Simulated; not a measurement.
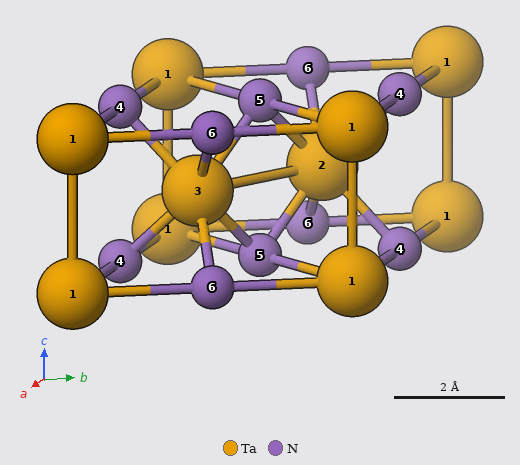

Fig. 1: The structure (ball-and-stick view of the cell of the calculation, seen slightly off an axis; atoms are numbered from 1 in the order of the input).

Single-point calculation, with input and output: TaN

TaN (6 atoms in the cell), computed with DFT PBEsol, scalar-relativistic, plane waves, PAW, no spin polarisation.

The structure derives from an entry of the Crystallography Open Database. Figures and captions count atoms from 1; the log counts them from 0 in places.

## The input
```yaml
crystal:
  lattice:
    - [5.191, 0.0, 0.0]
    - [-2.5955, 4.495537871, 0.0]
    - [0.0, 0.0, 2.908]
  atoms:
    - { symbol: Ta, position: [0.0, 0.0, 0.0] }
    - { symbol: Ta, position: [0.3333333333, 0.6666666667, 0.5] }
    - { symbol: Ta, position: [0.6666666667, 0.3333333333, 0.5] }
    - { symbol: "N", position: [0.5, 0.0, 0.0] }
    - { symbol: "N", position: [0.5, 0.5, 0.0] }
    - { symbol: "N", position: [0.0, 0.5, 0.0] }
basis:
  ecutwfc: 420
kpoints:
  mp_grid: { grid: [6, 6, 6] }
hamiltonian:
  xc: pbesol
scf:
  occupations: { method: gaussian, width: 0.1 }
output:
  forces: true
  stress: true
  eigenvalues: true
```

Run on 1 thread of AMD EPYC (Zen 5), 128 GiB of memory available, shared host.

Launch command:
```bash
dft run input.yaml --threads 1 --pin off --max-ram 2560MiB --backend cpu --events-out ev --progress --plain --runs-dir out
```

## The program's output
```
Engine: dft, x86_64-unknown-linux-gnu
Pseudopotentials: kind: paw
Pseudopotential: Ta, paw, valence charge 13, recommended cutoff 420 eV (normal), Ta.paw
Pseudopotential: N, paw, valence charge 5, recommended cutoff 420 eV (normal), N.paw
Functional definition: PBEsol
  exchange = pbesol_x
  correlation = pbesol_c
Crystal: 6 atoms, lattice volume = 67.862 Å³
Basis set: ecut = 420 eV, 1287 PW (Γ), exchange–correlation on 72×72×40 points (8 copies of the dense FFT grid, shifted against one another)
Bands: 33, of which v1, the nominal top of the filled ones, is band 27 counted from 1 (26 counted from 0)
Symmetry: 24 space group operations
Space group: P6/mmm (ITA 191), of the structure as read, at distance tolerance 4.1e-5 Å
k-points: 28 of 216
Non-local potential: Ta, projectors of the file, l = 0: 3, l = 1: 2, l = 2: 2, l = 3: 1
Non-local potential: N, projectors of the file, l = 0: 2, l = 1: 2, l = 2: 1
PAW form: soft (Blöchl's): semilocal exchange-correlation on the pseudo side does not see the compensation charge
PAW frozen core: Ta, regenerated for the run's functional, and the local potential with it (the file was generated under x = pbe(κ = 0.804, μ = 0.2195149727645171), c = pbe(β = 0.06672455060314922))
PAW frozen core: N, regenerated for the run's functional, and the local potential with it (the file was generated under x = pbe(κ = 0.804, μ = 0.2195149727645171), c = pbe(β = 0.06672455060314922))
PAW one-centre angular grid: Ta, 590 points (default); XC on 64 Gauss nodes
PAW one-centre angular grid: N, 110 points (default); XC on 64 Gauss nodes
Initial density: superposition of atomic densities (neutral atoms: chi_scale 0, normalization atom), corrected by the library's trained network
Initial wavefunctions: pseudopotential atomic-orbital guess
Functional: x = pbesol(κ = 0.804, μ = 0.12345679012345678), c = pbesol(β = 0.046)
SCF iter   1: F=—  HF=-30560.249524 eV  |F-HF|=—  |Δ(HF+E_count)|=         —  Δρ=1.28e-2  dr2=1.38e-1  ethr=1.77e-3  ⟨swp⟩=5.2  Hψ=3742  notcnv=0
preconditioner: auto → Resta (q_TF=auto, 2.626 Å⁻¹)  ε∞=8.1  [insulator: Δε(μ)=0.222 eV  Ē_g=9.258 eV  σ=0.100 eV  W_gap=0.71  n_scr=26 (ndim 8)  ℏωp=24.7 eV  f_vac=0.000  D(μ)=0.72/eV (n_scr^D=0)  ε∞_Penn≈8.1]
SCF iter   2: F=—  HF=-30560.225477 eV  |F-HF|=—  |Δ(HF+E_count)|=   2.40e-2  Δρ=4.54e-3  dr2=9.46e-3  ethr=2.55e-4  ⟨swp⟩=2.0  Hψ=1367  notcnv=0  defer=10
SCF iter   3: F=—  HF=-30560.223681 eV  |F-HF|=—  |Δ(HF+E_count)|=   1.80e-3  Δρ=2.47e-3  dr2=2.95e-3  ethr=1.75e-5  ⟨swp⟩=2.4  Hψ=1231  notcnv=0  defer=10
SCF iter   4: F=—  HF=-30560.222998 eV  |F-HF|=—  |Δ(HF+E_count)|=   6.84e-4  Δρ=3.65e-4  dr2=8.01e-5  ethr=5.46e-6  ⟨swp⟩=2.4  Hψ=1480  notcnv=0  defer=10
SCF iter   5: F=—  HF=-30560.223028 eV  |F-HF|=—  |Δ(HF+E_count)|=   3.03e-5  Δρ=1.20e-4  dr2=7.07e-6  ethr=1.48e-7  ⟨swp⟩=2.0  Hψ=1304  notcnv=0  defer=10
SCF iter   6: F=—  HF=-30560.223027 eV  |F-HF|=—  |Δ(HF+E_count)|=   8.45e-7  Δρ=2.24e-5  dr2=2.49e-7  ethr=1.31e-8  ⟨swp⟩=2.2  Hψ=1251  notcnv=0  defer=10
SCF iter   7: F=-30560.223027 eV  HF=-30560.223027 eV  |F-HF|=2.51e-10  |Δ(HF+E_count)|=   2.44e-8  Δρ=2.41e-6  dr2=2.13e-9  ethr=1.85e-10  ⟨swp⟩=9.5  Hψ=3877  notcnv=0
SCF 1 converged in 7 iterations: F = -30560.223027 eV  dr2 = 2.13e-9
  greatest PAW one-centre occupation: 1.000 electrons in one spin orbital (limit 2), on the Ta atom at site 2 (counted from 0), in its partial waves of l = 0
SCF converged after 7 iterations
Free energy (F): -30560.223027 eV
Harris-Foulkes:  -30560.223027 eV  (|F-HF|=2.51e-10)
Internal energy: -30560.218963 eV  (E = F + TS)
E sigma→0 (E₀):  -30560.220995 eV
Entropy (-TS):   -0.004064 eV (-0.677 meV/atom)
Fermi energy:    19.459045 eV
--- Per-component energies (eV) ---
  E_band       = -221.824448
  E_kinetic    = 1497.682094
  E_local      = -2073.160275  (includes V_loc(G=0)·N_el)
  E_nonlocal   = 188.868926
  E_hartree    = 706.481074
  E_xc         = -832.665880
  E_vxc        = -843.632314  (∫ρ·V_xc dr)
  E_paw        = -25186.039985  (= ΣΔE_a)
  E_vpaw       = -404.546256  (= ΣTr[D̂ρ^β])
  E_aug_tail   = 0.000858  (compensation charges beyond the density's cutoff)
  E_ewald      = -4862.111011
  E_core_change = 0.725236  (= ΣΔE_core)
  E_smearing   = -0.004064  (= −TS)
  E_closure    = -0.000000  (closes the sum)
  Σ components = -30560.223027   (vs F -30560.223027, Δ=0.00e0)
--- Forces (eV/Å), atoms counted from 1 ---
  atom   1  Ta     0.00000000    -0.00000000     0.00000000
  atom   2  Ta     0.00000000    -0.00000000     0.00000000
  atom   3  Ta     0.00000000     0.00000000     0.00000000
  atom   4  N     -0.00000000     0.00000000     0.00000000
  atom   5  N     -0.00000000     0.00000000     0.00000000
  atom   6  N      0.00000000     0.00000000     0.00000000
  max |Σ_I F_I| component: 8.41e-30 eV/Å
--- Stress (GPa, compression-positive) ---
        2.148943       0.000000       0.000000
       -0.000000       2.148943       0.000000
        0.000000       0.000000      -0.417624
  P = ⅓ Tr σ = 1.2934 GPa (12.934 kbar)
--- Band table (eV; the first three rows and the last of 28) ---
  k-point 0: bands = ["-49.6679", "-49.6195", "-49.3708", "-16.6055", "-16.6055", "-16.2232", "-16.2232", "-15.9844", "-15.9078", "-15.9078", "-15.8445", "-15.1499", "1.0604", "4.3387", "4.3387", "9.1742", "12.2428", "12.2428", "13.2762", "13.2762", "13.8783", "16.2946", "16.4575", "16.4575", "16.9470", "17.3910", "18.1856", "18.1856", "20.2765", "20.2765", "20.6546", "21.6334", "21.6334"]
  k-point 1: bands = ["-49.6558", "-49.6078", "-49.3614", "-16.5656", "-16.5656", "-16.2353", "-16.1807", "-16.1807", "-16.0692", "-15.9041", "-15.9041", "-15.3190", "1.6677", "4.0577", "4.0577", "10.1621", "12.2248", "12.2248", "13.1029", "13.1029", "13.4365", "15.3434", "15.3434", "16.5052", "17.0799", "18.5271", "18.7497", "18.7497", "19.7437", "19.7437", "20.9546", "22.1036", "22.1036"]
  k-point 2: bands = ["-49.6316", "-49.5843", "-49.3427", "-16.7064", "-16.4958", "-16.4843", "-16.4843", "-16.0830", "-16.0830", "-15.9087", "-15.9087", "-15.6444", "3.0356", "3.5081", "3.5081", "11.5543", "11.7394", "11.7394", "12.4369", "12.9718", "12.9718", "14.9716", "14.9716", "17.3643", "17.7129", "17.7129", "18.7589", "19.7749", "19.7749", "21.0521", "21.9538", "22.5344", "22.5344"]
  k-point 27: bands = ["-49.5960", "-49.5960", "-49.3333", "-16.8277", "-16.8277", "-16.5013", "-16.2316", "-16.2316", "-15.9720", "-15.9171", "-15.9171", "-15.7808", "3.1479", "3.6813", "3.6813", "11.5265", "11.5265", "12.4598", "12.4598", "12.7810", "12.8319", "13.1362", "15.7713", "15.7713", "16.9969", "16.9969", "17.6329", "22.0367", "22.0367", "22.1384", "22.1384", "22.1700", "23.2928"]
```

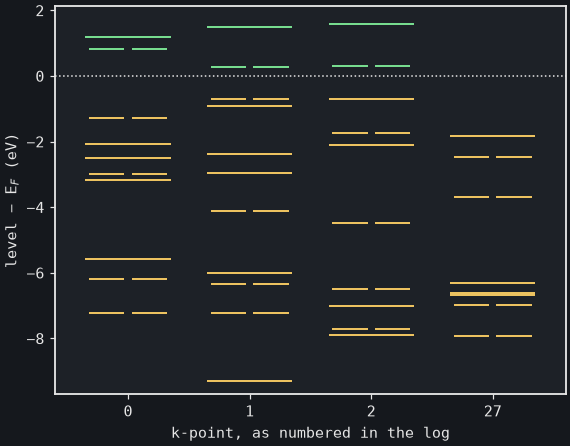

Fig. 2: Kohn–Sham levels near the Fermi level (dotted) at the few k-points that the log prints; levels within 0.02 eV of each other stand side by side. The system is metallic on the full mesh.

## Key numbers

- outcome: converged
- space group (tolerance 0.01 Å): P6/mmm (191)
- electrons treated: 54
- free energy: −30560.2230 eV
- Fermi energy: 19.459 eV
- gap on the k-point mesh: none (metallic)
- pressure: 1.29 GPa
- largest force (length of the vector): under 0.001 eV/Å
- wall time: 1.2 s
- peak memory: 0.41 GiB

Spin–orbit coupling is left out, which matters for Ta.
